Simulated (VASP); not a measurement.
# Band structure of ZnS, by element

ZnS in the cubic space group F4̄3m, with a = 5.404 Å. A PBEsol calculation by VASP (12 × 12 × 12 k-points). The size of the dots shows how much of each state lies on each element, as shares of the weight projected on atoms.

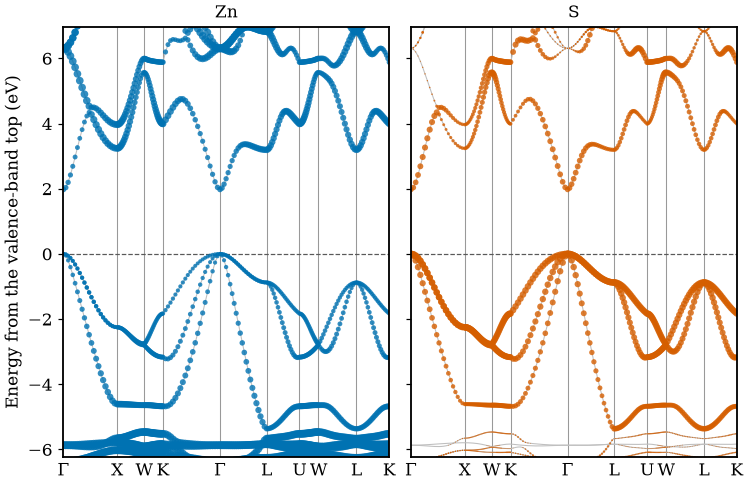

At the valence-band top, at Γ, 75 % of the weight lies on S and 25 % on Zn. At the conduction-band bottom, at Γ, 51 % of the weight lies on Zn and 49 % on S. Both band edges lie at Γ on this path. The smallest gap on the path, 1.98 eV, is a vertical one to within 0.01 eV. Gaps from PBEsol tend to fall short of measured ones, often by a third or more.

Cost of the run (VASP, SCF and bands, PBEsol, ZnS, 2 atoms, k-mesh 12×12×12, cutoff 400 eV): 40 s of wall time on 4 MPI ranks of Intel Xeon Platinum 8259CL at 2.50GHz (Skylake/Cascade Lake), shared host.
